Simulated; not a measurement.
# BGeH (singlet): the correlation ladder at distance B2–H3 = 1.321 Å, cc-pVDZ

Aim: climb from Hartree-Fock through coupled cluster and multireference methods for BGeH (singlet) at one geometry and basis, and see what each rung misses.

Program: an electronic-structure code, Gaussian basis. Level of theory: cc-pVDZ, core rule «outside noble gas», up to 15 orbitals frozen. These are calculated values, not measurements.

The runs, in order: UHF; CCSD(T) on RHF; CCSD(T) on UHF; BCCD(T) on RHF; CISD; CCSDT(Q) on RHF; CCSDT(Q) on UHF; CASSCF and MRCISD+Q, 2 electrons in 2 orbitals; CASSCF and NEVPT2, 2 electrons in 2 orbitals; CASSCF and MRCISD+Q, 8 electrons in 9 orbitals; CASSCF and NEVPT2, 8 electrons in 9 orbitals.

16 further runs of the same task are left out: 12 that didn't finish, 4 set aside as unsound or not needed.

## Step 1: What is computed

The geometry derives from a PBE0/def2-TZVP stationary point (not a proven minimum). One bond is set to the value named and the two fragments are kept rigid. No spin-orbit coupling is included. The filled d shell of Ge may be among the frozen orbitals whatever the setting's name suggests; the logs give the count.

3 atoms, charge 0, spin multiplicity 1.

Atoms are counted from 1 here; the program's logs count them from 0.

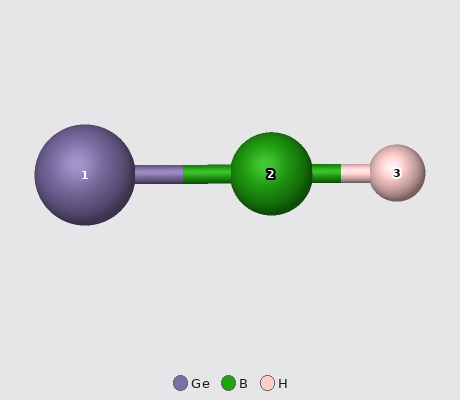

The structure; germanium purple, boron green, hydrogen pink; atoms are numbered from 1 in the order of the file.

In the tables R marks a restricted determinant and U an unrestricted one; 'pair' is the active space of 2 electrons in 2 orbitals; 'valence' is the active space of 8 electrons in 9 orbitals; energies count from the table's Hartree-Fock row.

## Step 2: UHF

in.yaml reads:

```yaml
crystal:
  periodic: [false, false, false]
  atoms:
    - {symbol: Ge, position_ang: [0.000000, 0.000000, 1.748873]}
    - {symbol: B, position_ang: [0.000000, 0.000000, -0.213937]}
    - {symbol: H, position_ang: [0.000000, 0.000000, -1.534937]}
basis:
  gaussian: {orbitals: cc-pVDZ}
magnetization: {spin_polarized: true, initial_magnetization: 0}
hamiltonian: {xc: hf}
output: {orbitals: {seedname: orbitals}}
```

Run with:

```bash
$ dft run in.yaml --threads 1 --pin off --events-out ev --progress --plain --max-ram 2393MiB
```

Log:

```text
Functional definition: HF
  name "HF"
  cite "Fock, Z. Phys. 61, 126 (1930) doi:10.1007/BF01340294"
  parent pbe
  exchange = exact_x
  correlation = 0
506 factors; integrals over basis functions are off by at most 9.9e-4 eV
mean field evaluation 1: about -57156.0236 eV, gradient 6.1e0 eV
mean field evaluation 2: about -57156.0340 eV, gradient 6.2e0 eV
mean field evaluation 4: about -57156.5985 eV, gradient 4.7e-1 eV
mean field evaluation 8: about -57156.6035 eV, gradient 1.4e-3 eV
mean field evaluation 16: about -57156.6680 eV, gradient 5.4e-1 eV
mean field evaluation 32: about -57157.4737 eV, gradient 6.2e-6 eV
mean field evaluation 64: about -57156.7054 eV, gradient 3.6e-4 eV
mean field evaluation 96: about -57156.7886 eV, gradient 2.9e0 eV
mean field evaluation 128: about -57156.6035 eV, gradient 9.6e-4 eV
mean field -57157.47366368 eV, -2100.4984144131 hartree, gradient 4.0e-6 eV, S^2 1.010788; 6 other end points of the search recorded, 0 dependent functions left out
reference -57157.47366368 eV, -2100.4984144131 hartree; 19, 19 occupied and 27, 27 virtual orbitals, 506 factors
Total energy: -57157.47366368 eV, -2100.4984144131 hartree
```

Wall time 1.2 s (1 thread of Intel Xeon 6975P-C, shared host).

From the report: ⟨S²⟩ of the determinant 1.011 (pure singlet: 0.00). The determinant is far from a pure spin state, so its energy mixes those of several spin states (harmless only where they are near-degenerate, as at dissociation).

The unrestricted solution breaks the spin symmetry, so the restricted determinant is unstable here.

## Step 3: CCSD(T) on RHF

in.yaml: that of step 2 with these lines changed.

```diff
@@ -8,4 +8,4 @@
   gaussian: {orbitals: cc-pVDZ}
-magnetization: {spin_polarized: true, initial_magnetization: 0}
-hamiltonian: {xc: hf}
-output: {orbitals: {seedname: orbitals}}
+magnetization: {spin_polarized: false}
+correlation: {method: ccsd_t, electrons: outside_noble_gas}
+output: {forces: true}
```

The command is unchanged.

Log:

```text
Functional definition: HF
  name "HF"
  cite "Fock, Z. Phys. 61, 126 (1930) doi:10.1007/BF01340294"
  parent pbe
  exchange = exact_x
  correlation = 0
506 factors; integrals over basis functions are off by at most 9.9e-4 eV
mean field evaluation 1: about -57156.0236 eV, gradient 8.7e0 eV
mean field evaluation 2: about -57156.0340 eV, gradient 8.7e0 eV
mean field evaluation 4: about -57156.5985 eV, gradient 6.7e-1 eV
mean field evaluation 8: about -57156.6035 eV, gradient 1.8e-3 eV
mean field evaluation 16: about -57156.6032 eV, gradient 1.3e-1 eV
mean field evaluation 32: about -57156.5881 eV, gradient 1.4e-1 eV
mean field -57156.60346869 eV, -2100.4664353371 hartree, gradient 9.0e-6 eV, S^2 0.000000; 3 other end points of the search recorded, 0 dependent functions left out; unrestricted orbitals would lower it
mean field evaluation 64: about -57157.4726 eV, gradient 8.0e-2 eV
15 core orbitals not correlated: weight in the atoms' cores, before any rotation towards them, 1.000 or more for the frozen orbitals, at most 0.000 for the correlated occupied ones
reference -57156.60346869 eV, -2100.4664353371 hartree; 4, 4 occupied and 27, 27 virtual orbitals, 506 factors
second order -3.78223306 eV of doubles, -0.00000000 eV of singles
cycle   1  -4.39249526 eV  change   -6.1e-1 eV  update   8.3e-2
cycle   2  -4.69375933 eV  change   -3.0e-1 eV  update   3.7e-2
cycle   3  -4.73235370 eV  change   -3.9e-2 eV  update   1.4e-2
cycle   4  -4.73475823 eV  change   -2.4e-3 eV  update   7.8e-3
cycle   5  -4.73674636 eV  change   -2.0e-3 eV  update   5.3e-3
cycle   6  -4.73804801 eV  change   -1.3e-3 eV  update   3.5e-3
cycle   7  -4.73919209 eV  change   -1.1e-3 eV  update   1.8e-3
cycle   8  -4.73968709 eV  change   -5.0e-4 eV  update   6.9e-4
cycle   9  -4.73939502 eV  change    2.9e-4 eV  update   2.9e-4
cycle  10  -4.73951277 eV  change   -1.2e-4 eV  update   1.2e-4
cycle  11  -4.73951033 eV  change    2.4e-6 eV  update   3.9e-5
cycle  12  -4.73950743 eV  change    2.9e-6 eV  update   1.2e-5
cycle  13  -4.73949471 eV  change    1.3e-5 eV  update   4.3e-6
cycle  14  -4.73949260 eV  change    2.1e-6 eV  update   1.3e-6
perturbative correction -0.20130126 eV, -0.0073976849 hartree
the calculation of the forces begins
Total energy: -57161.54426255 eV, -2100.6480061625 hartree
Atom 0 at     0.000000     0.000000     1.748873 Å, force     0.000000     0.000000     0.750696 eV/Å
Atom 1 at     0.000000     0.000000    -0.213937 Å, force     0.000000     0.000000    -2.926981 eV/Å
Atom 2 at     0.000000     0.000000    -1.534937 Å, force    -0.000000     0.000000     2.176286 eV/Å
Dipole moment:    -0.000000    -0.000000    -0.051433 e Å
```

It took 1 s on 1 thread of Intel Xeon 6975P-C, shared host.

From the report: correlation -4.9408 eV; T1 0.018; largest double amplitude 0.17.

## Step 4: CCSD(T) on UHF

in.yaml: that of step 3 with these lines changed.

```diff
@@ -8,3 +8,3 @@
   gaussian: {orbitals: cc-pVDZ}
-magnetization: {spin_polarized: false}
+magnetization: {spin_polarized: true, initial_magnetization: 0}
 correlation: {method: ccsd_t, electrons: outside_noble_gas}
```

Launched as before.

Log:

```text
Functional definition: HF
  name "HF"
  cite "Fock, Z. Phys. 61, 126 (1930) doi:10.1007/BF01340294"
  parent pbe
  exchange = exact_x
  correlation = 0
506 factors; integrals over basis functions are off by at most 9.9e-4 eV
mean field evaluation 1: about -57156.0236 eV, gradient 6.1e0 eV
mean field evaluation 2: about -57156.0340 eV, gradient 6.2e0 eV
mean field evaluation 4: about -57156.5985 eV, gradient 4.7e-1 eV
mean field evaluation 8: about -57156.6035 eV, gradient 1.4e-3 eV
mean field evaluation 16: about -57156.6679 eV, gradient 5.3e-1 eV
mean field evaluation 32: about -57156.7047 eV, gradient 1.7e-1 eV
mean field evaluation 64: about -57156.7055 eV, gradient 3.7e-3 eV
mean field evaluation 96: about -57156.6035 eV, gradient 3.4e-5 eV
mean field evaluation 128: about -57157.4737 eV, gradient 3.7e-5 eV
mean field evaluation 160: about -57156.8160 eV, gradient 7.3e-1 eV
mean field evaluation 192: about -57157.3076 eV, gradient 1.3e0 eV
mean field evaluation 224: about -57157.1764 eV, gradient 3.3e0 eV
mean field evaluation 256: about -57157.4463 eV, gradient 1.2e0 eV
mean field evaluation 288: about -57156.6035 eV, gradient 6.1e-3 eV
mean field evaluation 320: about -57156.6035 eV, gradient 3.3e-4 eV
mean field evaluation 352: about -57155.1594 eV, gradient 1.7e-1 eV
mean field evaluation 384: about -57155.1572 eV, gradient 3.6e-3 eV
mean field evaluation 416: about -57153.0094 eV, gradient 1.2e1 eV
mean field evaluation 448: about -57153.5863 eV, gradient 4.5e-2 eV
mean field evaluation 480: about -57156.6032 eV, gradient 9.9e-2 eV
mean field evaluation 512: about -57155.1572 eV, gradient 1.1e-3 eV
mean field evaluation 544: about -57153.5865 eV, gradient 5.3e-1 eV
mean field evaluation 576: about -57157.1411 eV, gradient 4.9e0 eV
mean field evaluation 608: about -57156.6035 eV, gradient 6.6e-3 eV
mean field evaluation 640: about -57155.1809 eV, gradient 4.2e-1 eV
mean field evaluation 672: about -57153.5863 eV, gradient 3.4e-2 eV
mean field evaluation 704: about -57157.4724 eV, gradient 5.0e-2 eV
mean field evaluation 736: about -57156.5068 eV, gradient 3.1e0 eV
mean field evaluation 768: about -57155.1572 eV, gradient 2.3e-2 eV
mean field evaluation 800: about -57155.3679 eV, gradient 6.8e-4 eV
mean field evaluation 832: about -57155.3678 eV, gradient 5.6e-3 eV
mean field evaluation 864: about -57150.5416 eV, gradient 1.0e1 eV
mean field -57157.47366368 eV, -2100.4984144131 hartree, gradient 4.9e-6 eV, S^2 1.010788; 21 other end points of the search recorded, 0 dependent functions left out
determinant -57157.47366368 eV, -2100.4984144131 hartree, with singles and doubles -57161.80114990 eV, -2100.6574465984 hartree
determinant -57156.70544943 eV, -2100.4701830602 hartree, with singles and doubles -57161.31280744 eV, -2100.6395003439 hartree
determinant -57156.60346869 eV, -2100.4664353371 hartree, with singles and doubles -57161.34020901 eV, -2100.6405073330 hartree
determinant -57155.36785245 eV, -2100.4210272778 hartree, with singles and doubles -57159.84683785 eV, -2100.5856269552 hartree
determinant -57155.34234077 eV, -2100.4200897407 hartree, with singles and doubles -57159.84482889 eV, -2100.5855531273 hartree
determinant -57155.15717467 eV, -2100.4132850122 hartree, with singles and doubles -57159.87864451 eV, -2100.5867958286 hartree
determinant -57157.47366368 eV, -2100.4984144131 hartree, with singles and doubles -57161.80776682 eV, -2100.6576897656 hartree
determinant -57156.70544943 eV, -2100.4701830602 hartree, with singles and doubles -57161.31987293 eV, -2100.6397599960 hartree
determinant -57156.60346869 eV, -2100.4664353371 hartree, with singles and doubles -57161.34296337 eV, -2100.6406085539 hartree
15 core orbitals not correlated: weight in the atoms' cores, before any rotation towards them, 0.999 or more for the frozen orbitals, at most 0.000 for the correlated occupied ones
reference -57157.47366368 eV, -2100.4984144131 hartree; 4, 4 occupied and 27, 27 virtual orbitals, 506 factors
second order -3.45863142 eV of doubles, -0.00000000 eV of singles
cycle   1  -4.33410507 eV  change   -1.9e-6 eV  update   1.3e-6
cycle   2  -4.33410566 eV  change   -5.8e-7 eV  update   7.7e-7
cycle   3  -4.33410566 eV  change   -7.2e-9 eV  update   1.9e-7
cycle   4  -4.33410550 eV  change    1.6e-7 eV  update   8.5e-8
perturbative correction -0.20121628 eV, -0.0073945620 hartree
WARN: the results are in doubt because among natural orbitals full CI differs from the method by +0.526 eV
the calculation of the forces begins
mean field evaluation 896: about -57157.4737 eV, gradient 4.9e-6 eV
Total energy: -57162.00898547 eV, -2100.6650844145 hartree
Atom 0 at     0.000000     0.000000     1.748873 Å, force     0.000000    -0.000000     0.345888 eV/Å
Atom 1 at     0.000000     0.000000    -0.213937 Å, force    -0.000000     0.000000    -2.499187 eV/Å
Atom 2 at     0.000000     0.000000    -1.534937 Å, force    -0.000000    -0.000000     2.153298 eV/Å
Dipole moment:    -0.000000    -0.000000    -0.053150 e Å
In doubt: among natural orbitals full CI differs from the method by +0.526 eV
```

It took 7.5 s on 1 thread of Intel Xeon 6975P-C, shared host.

From the report: ⟨S²⟩ of the determinant 1.011 (pure singlet: 0.00); correlation -4.5353 eV; T1 0.016; largest double amplitude 0.14. The determinant is far from a pure spin state, so its energy mixes those of several spin states (harmless only where they are near-degenerate, as at dissociation). Mind the lines of doubt at the end of the log.

## Step 5: BCCD(T) on RHF

in.yaml: that of step 4 with these lines changed.

```diff
@@ -8,4 +8,3 @@
   gaussian: {orbitals: cc-pVDZ}
-magnetization: {spin_polarized: true, initial_magnetization: 0}
-correlation: {method: ccsd_t, electrons: outside_noble_gas}
-output: {forces: true}
+magnetization: {spin_polarized: false}
+correlation: {method: bccd_t, electrons: outside_noble_gas}
```

Launched as before.

Log:

```text
Functional definition: HF
  name "HF"
  cite "Fock, Z. Phys. 61, 126 (1930) doi:10.1007/BF01340294"
  parent pbe
  exchange = exact_x
  correlation = 0
506 factors; integrals over basis functions are off by at most 9.9e-4 eV
mean field evaluation 1: about -57156.0236 eV, gradient 8.7e0 eV
mean field evaluation 2: about -57156.0340 eV, gradient 8.7e0 eV
mean field evaluation 4: about -57156.5985 eV, gradient 6.7e-1 eV
mean field evaluation 8: about -57156.6035 eV, gradient 1.8e-3 eV
mean field evaluation 16: about -57156.6032 eV, gradient 1.3e-1 eV
mean field evaluation 32: about -57156.5881 eV, gradient 1.4e-1 eV
mean field -57156.60346869 eV, -2100.4664353371 hartree, gradient 9.0e-6 eV, S^2 0.000000; 3 other end points of the search recorded, 0 dependent functions left out; unrestricted orbitals would lower it
mean field evaluation 64: about -57157.4726 eV, gradient 8.0e-2 eV
15 core orbitals not correlated: weight in the atoms' cores, before any rotation towards them, 1.000 or more for the frozen orbitals, at most 0.000 for the correlated occupied ones
reference -57156.60346869 eV, -2100.4664353371 hartree; 4, 4 occupied and 27, 27 virtual orbitals, 506 factors
second order -3.78223306 eV of doubles, -0.00000000 eV of singles
cycle   1  -4.40548905 eV  change   -6.2e-1 eV  update   8.3e-2
cycle   2  -4.67666850 eV  change   -2.7e-1 eV  update   3.6e-2
cycle   3  -4.72149891 eV  change   -4.5e-2 eV  update   1.6e-2
cycle   4  -4.72438498 eV  change   -2.9e-3 eV  update   8.6e-3
cycle   5  -4.72727263 eV  change   -2.9e-3 eV  update   5.4e-3
cycle   6  -4.72840315 eV  change   -1.1e-3 eV  update   3.8e-3
cycle   7  -4.73011396 eV  change   -1.7e-3 eV  update   1.9e-3
cycle   8  -4.73045106 eV  change   -3.4e-4 eV  update   7.5e-4
cycle   9  -4.73022198 eV  change    2.3e-4 eV  update   3.2e-4
cycle  10  -4.73022824 eV  change   -6.3e-6 eV  update   1.4e-4
cycle  11  -4.73025995 eV  change   -3.2e-5 eV  update   5.3e-5
cycle  12  -4.73025398 eV  change    6.0e-6 eV  update   1.5e-5
cycle  13  -4.73024427 eV  change    9.7e-6 eV  update   5.7e-6
cycle  14  -4.73024003 eV  change    4.2e-6 eV  update   1.8e-6
perturbative correction -0.20974177 eV, -0.0077078680 hartree
Total energy: -57161.54345049 eV, -2100.6479763198 hartree
```

Run time: 0.75 s. Hardware: 1 thread of Intel Xeon 6975P-C, shared host.

From the report: correlation -4.9400 eV; largest double amplitude 0.17.

## Step 6: CISD

in.yaml: that of step 5 with these lines changed.

```diff
@@ -8,3 +8,2 @@
   gaussian: {orbitals: cc-pVDZ}
-magnetization: {spin_polarized: false}
-correlation: {method: bccd_t, electrons: outside_noble_gas}
+correlation: {active_space: {ras: {orbitals: [4, 0, 27], electrons: 8, max_holes: 2, max_particles: 2}, fixed_orbitals: true}}
```

Launched as before.

Log:

```text
Functional definition: HF
  name "HF"
  cite "Fock, Z. Phys. 61, 126 (1930) doi:10.1007/BF01340294"
  parent pbe
  exchange = exact_x
  correlation = 0
506 factors; integrals over basis functions are off by at most 9.9e-4 eV
mean field evaluation 1: about -57156.0236 eV, gradient 8.7e0 eV
mean field evaluation 2: about -57156.0340 eV, gradient 8.7e0 eV
mean field evaluation 4: about -57156.5985 eV, gradient 6.7e-1 eV
mean field evaluation 8: about -57156.6035 eV, gradient 1.8e-3 eV
mean field evaluation 16: about -57156.6035 eV, gradient 3.1e-3 eV
mean field -57156.60346869 eV, -2100.4664353371 hartree, gradient 9.0e-6 eV, S^2 0.000000; 3 other end points of the search recorded, 0 dependent functions left out
reference -57156.60346869 eV, -2100.4664353371 hartree; 19, 19 occupied and 27, 27 virtual orbitals, 506 factors
state -57160.96979719 eV, -2100.6268949497 hartree
Total energy: -57160.96979719 eV, -2100.6268949497 hartree
```

It took 0.72 s on 1 thread of Intel Xeon 6975P-C, shared host.

From the report: 4,581 determinants.

## Step 7: CCSDT(Q) on RHF

in.yaml: that of step 6 with these lines changed.

```diff
@@ -8,2 +8,3 @@
   gaussian: {orbitals: cc-pVDZ}
-correlation: {active_space: {ras: {orbitals: [4, 0, 27], electrons: 8, max_holes: 2, max_particles: 2}, fixed_orbitals: true}}
+magnetization: {spin_polarized: false}
+correlation: {method: ccsdt_q, electrons: outside_noble_gas}
```

The command is unchanged.

Log:

```text
Functional definition: HF
  name "HF"
  cite "Fock, Z. Phys. 61, 126 (1930) doi:10.1007/BF01340294"
  parent pbe
  exchange = exact_x
  correlation = 0
854 factors; integrals over basis functions are off by at most 1.9e-7 eV
mean field evaluation 1: about -57156.0192 eV, gradient 8.7e0 eV
mean field evaluation 2: about -57156.0334 eV, gradient 8.7e0 eV
mean field evaluation 4: about -57156.5984 eV, gradient 6.6e-1 eV
mean field evaluation 8: about -57156.6035 eV, gradient 1.9e-3 eV
mean field evaluation 16: about -57156.6032 eV, gradient 1.3e-1 eV
mean field evaluation 32: about -57156.6035 eV, gradient 1.9e-6 eV
mean field evaluation 64: about -57156.6035 eV, gradient 3.7e-2 eV
mean field -57156.60350056 eV, -2100.4664365084 hartree, gradient 9.2e-6 eV, S^2 0.000000; 3 other end points of the search recorded, 0 dependent functions left out; unrestricted orbitals would lower it
15 core orbitals not correlated: weight in the atoms' cores, before any rotation towards them, 1.000 or more for the frozen orbitals, at most 0.000 for the correlated occupied ones
reference -57156.60350056 eV, -2100.4664365084 hartree; 4, 4 occupied and 27, 27 virtual orbitals, 854 factors
second order -3.78225334 eV of doubles, -0.00000000 eV of singles
cycle   1  -4.39249735 eV  change   -6.1e-1 eV  update   9.2e-2
cycle   2  -4.83573008 eV  change   -4.4e-1 eV  update   4.7e-2
cycle   3  -4.95745932 eV  change   -1.2e-1 eV  update   2.3e-2
cycle   4  -4.95177192 eV  change    5.7e-3 eV  update   1.3e-2
cycle   5  -4.95890469 eV  change   -7.1e-3 eV  update   1.0e-2
cycle   6  -4.96611060 eV  change   -7.2e-3 eV  update   9.5e-3
cycle   7  -4.96772075 eV  change   -1.6e-3 eV  update   8.9e-3
cycle   8  -4.98251470 eV  change   -1.5e-2 eV  update   8.5e-3
cycle   9  -5.00110505 eV  change   -1.9e-2 eV  update   7.2e-3
cycle  10  -5.00881455 eV  change   -7.7e-3 eV  update   5.8e-3
cycle  11  -5.02648990 eV  change   -1.8e-2 eV  update   4.3e-3
cycle  12  -5.03498329 eV  change   -8.5e-3 eV  update   2.2e-3
cycle  13  -5.03988030 eV  change   -4.9e-3 eV  update   9.7e-4
cycle  14  -5.04018618 eV  change   -3.1e-4 eV  update   3.3e-4
cycle  15  -5.04001380 eV  change    1.7e-4 eV  update   1.6e-4
cycle  16  -5.04004221 eV  change   -2.8e-5 eV  update   9.0e-5
cycle  17  -5.03998748 eV  change    5.5e-5 eV  update   4.2e-5
cycle  18  -5.03997616 eV  change    1.1e-5 eV  update   2.0e-5
cycle  19  -5.03998158 eV  change   -5.4e-6 eV  update   7.8e-6
cycle  20  -5.03998621 eV  change   -4.6e-6 eV  update   4.1e-6
cycle  21  -5.03998673 eV  change   -5.2e-7 eV  update   2.4e-6
cycle  22  -5.03998840 eV  change   -1.7e-6 eV  update   1.0e-6
cycle  23  -5.03998927 eV  change   -8.7e-7 eV  update   4.9e-7
cycle  24  -5.03998999 eV  change   -7.2e-7 eV  update   2.8e-7
perturbative correction -0.06506386 eV, -0.0023910529 hartree
WARN: these amplitudes may be one of several solutions (largest doubles amplitude 0.64, level shift 0.00 eV)
Total energy: -57161.70855442 eV, -2100.6540437773 hartree
```

Wall time 2 s (1 thread of Intel Xeon 6975P-C, shared host).

From the report: correlation -5.1051 eV; T1 0.017; largest double amplitude 0.64. The report flags that the cluster equations may have other roots.

(Continued in part 2 of 2.)
